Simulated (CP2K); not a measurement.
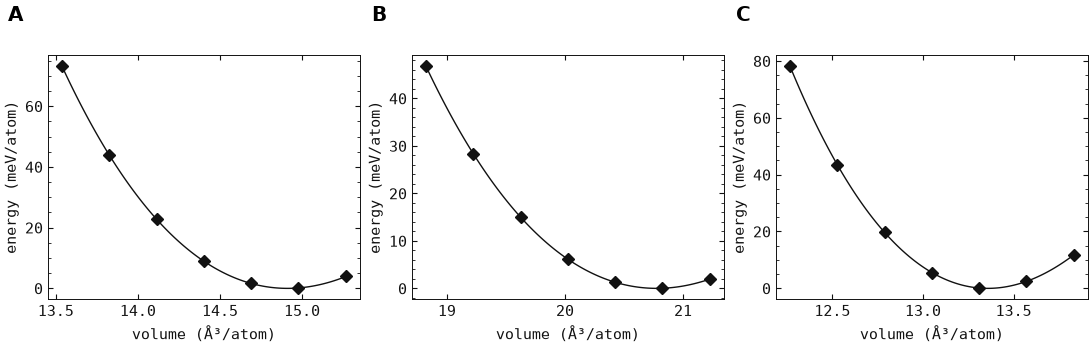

Each panel shows the energy against volume for one of these solids: SiO₂, P4_12_12 (No. 92); SiRu, P2_13 (No. 198); ZnCu₂SnS₄, I-4 (No. 82).

Calculation (CP2K 2026.2): DFT in Gaussian orbitals with a plane-wave density, no spin polarisation; energies at scaled volumes of the given cell, shape and fractions fixed, counted from the fit's minimum, third-order Birch-Murnaghan fit. Level: PBE.

### Match the panels to the solids.

A is SiO₂ (energy from 0.10 meV/atom to 73.12 meV/atom, V0 14.91 Å³/atom, B0 154 GPa); B is ZnCu₂SnS₄ (energy from 0.03 meV/atom to 46.76 meV/atom, V0 20.78 Å³/atom, B0 67.1 GPa); C is SiRu (energy from 0.13 meV/atom to 78.09 meV/atom, V0 13.36 Å³/atom, B0 239 GPa).

For SiO₂, limits of the calculation: shape and atomic fractions are frozen while scaling, which makes layered, chain and framework solids too stiff.

For SiRu, limits of the calculation: shape and atomic fractions are frozen while scaling, which makes layered, chain and framework solids too stiff.

For ZnCu₂SnS₄, limits of the calculation: shape and atomic fractions are frozen while scaling, which makes layered, chain and framework solids too stiff.

Timing: 3 timed runs behind this (PBE equation of state; inputs of 8 to 12 atoms) took 1.7 to 22 min of wall time each, on 3 to 8 threads of various AMD EPYC and Intel Xeon processors. The hosts were shared with other jobs, which can slow a run.
